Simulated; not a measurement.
# CHFNOSi radical: a short trajectory

What does CHFNOSi radical do in its first 50 fs with a Langevin thermostat, with the temperature set to 500 K?

Computed with an electronic-structure code, Gaussian basis. Level: r2SCAN/6-31G* with rVV10 dispersion.

## (1) The geometry

The geometry comes from an earlier relaxation with PBE0-D4 in a triple-zeta def2 set; it is a stationary point.

SMILES `O=C=N[SiH]F`, 6 atoms, charge 0, spin multiplicity 2.

Atoms are counted from 1 here; the program's logs count them from 0.

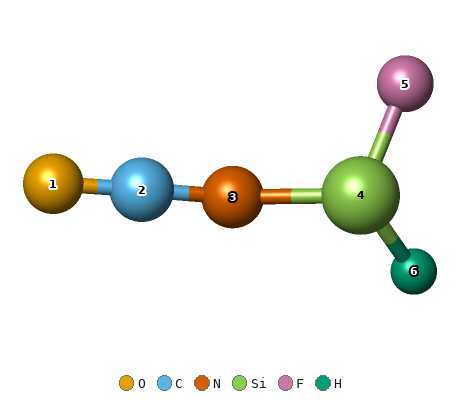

The geometry (oxygen amber, carbon blue, nitrogen orange, silicon green, fluorine pink, hydrogen teal); atoms are numbered from 1 in the order of the file.

## (2) Dynamics

Contents of in.yaml:

```yaml
crystal:
  periodic: [false, false, false]
  atoms:
    - {symbol: O, position_ang: [-1.493158, 1.227263, 1.999140]}
    - {symbol: C, position_ang: [-0.906843, 0.754442, 1.115394]}
    - {symbol: N, position_ang: [-0.304021, 0.306303, 0.180835]}
    - {symbol: Si, position_ang: [0.439488, -0.903908, -0.755252]}
    - {symbol: F, position_ang: [1.995619, -0.925749, -0.399577]}
    - {symbol: H, position_ang: [0.310916, -0.522351, -2.186741]}
basis:
  gaussian: {orbitals: "6-31G*"}
magnetization: {spin_polarized: true, initial_magnetization: 1}
hamiltonian: {xc: {name: r2SCAN}, dispersion: rvv10}
md: {timestep: 1 fs, n_steps: 50, ensemble: nvt_langevin, temperature: 500, initial_velocities: maxwell_boltzmann, friction: 0.01, seed: 406}
```

On the command line:

```bash
> dft run in.yaml --threads 4 --pin off --events-out ev --progress --plain --max-ram 10444MiB
```

Standard output (excerpt; [...] marks lines left out):

```text
Functional definition: r2SCAN+rVV10
  name "r2SCAN+rVV10"
  cite "Furness, Kaplan, Ning, Perdew & Sun, J. Phys. Chem. Lett. 11, 8208 (2020) doi:10.1021/acs.jpclett.0c02405"
  cite "Furness, Kaplan, Ning, Perdew & Sun, J. Phys. Chem. Lett. 11, 9248 (2020) doi:10.1021/acs.jpclett.0c03077"
  cite "Vydrov & Van Voorhis, J. Chem. Phys. 133, 244103 (2010) doi:10.1063/1.3521275"
  cite "Sabatini, Gorni & de Gironcoli, Phys. Rev. B 87, 041108(R) (2013) doi:10.1103/PhysRevB.87.041108"
  cite "Ning et al., Phys. Rev. B 106, 075422 (2022) doi:10.1103/PhysRevB.106.075422"
  parent "r2scan"
[...]
844 factors; their error is unknown
[...]
mean field -15179.15574091 eV, -557.8236846770 hartree, gradient 7.0e-5 eV, S^2 0.752278; 0 other end points of the search recorded, 0 dependent functions left out
[...]
reference -15179.15575094 eV, -557.8236850457 hartree; 23, 22 occupied and 58, 59 virtual orbitals, 844 factors
md step     0: t =     0.00 fs  T =   416.7 K  F+E_penalty+E_count = -15179.15574091 eV  E_kin = 0.323150 eV  (32 SCF iters)
[...]
md step    12: t =    12.00 fs  T =   367.5 K  F+E_penalty+E_count = -15178.98243992 eV  E_kin = 0.284992 eV  (36 SCF iters)
[...]
md step    24: t =    24.00 fs  T =   540.7 K  F+E_penalty+E_count = -15179.07435897 eV  E_kin = 0.419343 eV  (36 SCF iters)
[...]
md step    36: t =    36.00 fs  T =   284.3 K  F+E_penalty+E_count = -15178.85144988 eV  E_kin = 0.220462 eV  (37 SCF iters)
[...]
md step    48: t =    48.00 fs  T =   322.2 K  F+E_penalty+E_count = -15179.01709252 eV  E_kin = 0.249847 eV  (36 SCF iters)
[...]
md step    49: t =    49.00 fs  T =   346.9 K  F+E_penalty+E_count = -15179.03468192 eV  E_kin = 0.269036 eV  (37 SCF iters)
[...]
md step    50: t =    50.00 fs  T =   304.4 K  F+E_penalty+E_count = -15179.03931973 eV  E_kin = 0.236057 eV  (34 SCF iters)
Total energy: -15179.03932969 eV, -557.8194066437 hartree
Atom 0 at    -1.432941     1.251267     2.038052 Å, force     0.438034    -0.287696    -0.474228 eV/Å
Atom 1 at    -0.922323     0.642381     1.159789 Å, force     0.119255    -0.844282    -0.935110 eV/Å
Atom 2 at    -0.493508    -0.010789     0.212753 Å, force     0.143366     0.357258     0.443311 eV/Å
Atom 3 at     0.624743    -0.934961    -0.801768 Å, force    -0.040969     1.160838     1.292434 eV/Å
Atom 4 at     2.116547    -0.521808    -0.243162 Å, force    -0.874780    -0.334009    -0.674085 eV/Å
Atom 5 at     0.359750    -0.482362    -2.222710 Å, force     0.215093    -0.052108     0.347678 eV/Å
Dipole moment:     0.021870    -0.272260    -0.356956 e Å
```

It took 2.3 min on 4 threads of Arm Neoverse V2, shared host.

## (3) Frames and traces

Every 4 steps, with energies from the start:

```csv
time (fs),T (K),potential (meV),N3–Si4 (Å)
0.0,417,0.0,1.701
4.0,274,173.0,1.687
8.0,361,131.6,1.634
12.0,367,173.3,1.606
16.0,439,117.2,1.634
20.0,620,27.6,1.689
24.0,541,81.4,1.741
28.0,398,143.1,1.785
32.0,390,199.0,1.794
36.0,284,304.3,1.796
40.0,364,239.0,1.820
44.0,351,212.4,1.832
48.0,322,138.6,1.797
```

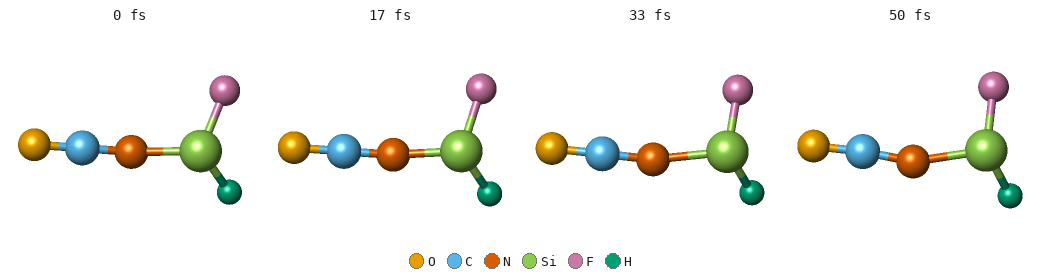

Four frames; sticks are those of the first frame.

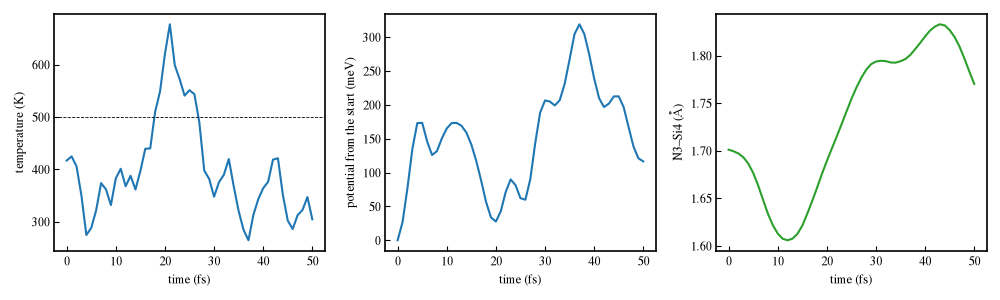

Temperature (the set value dashed), potential energy and the bond that swings most.

Positions (Å) and forces (eV/Å) at 50.0 fs:

```xyz
6

O    -1.433    1.251    2.038    0.438   -0.288   -0.474
C    -0.922    0.642    1.160    0.119   -0.844   -0.935
N    -0.494   -0.011    0.213    0.143    0.357    0.443
Si    0.625   -0.935   -0.802   -0.041    1.161    1.292
F     2.117   -0.522   -0.243   -0.875   -0.334   -0.674
H     0.360   -0.482   -2.223    0.215   -0.052    0.348
```

## (4) Results

| quantity | value |
| --- | --- |
| length | 50 steps of 1.0 fs |
| temperature, first and last frame | 417, 304 K |
| temperature, second half | mean 369 K, from 264 to 551 K |
| swing of the potential | 319 meV |
| range of N3–Si4 | 1.606 to 1.833 Å |

From 417 K at the start the temperature swings between 264 and 677 K: with 6 atoms it has no steady value yet; energy flows between kinetic and potential parts, and any thermostat adds or takes heat. The first value differs from the one set because the log counts other degrees of freedom than the draw of velocities did. N3–Si4 swings most, by 0.23 Å; no bond breaks. A run of 50 fs gives no averages.
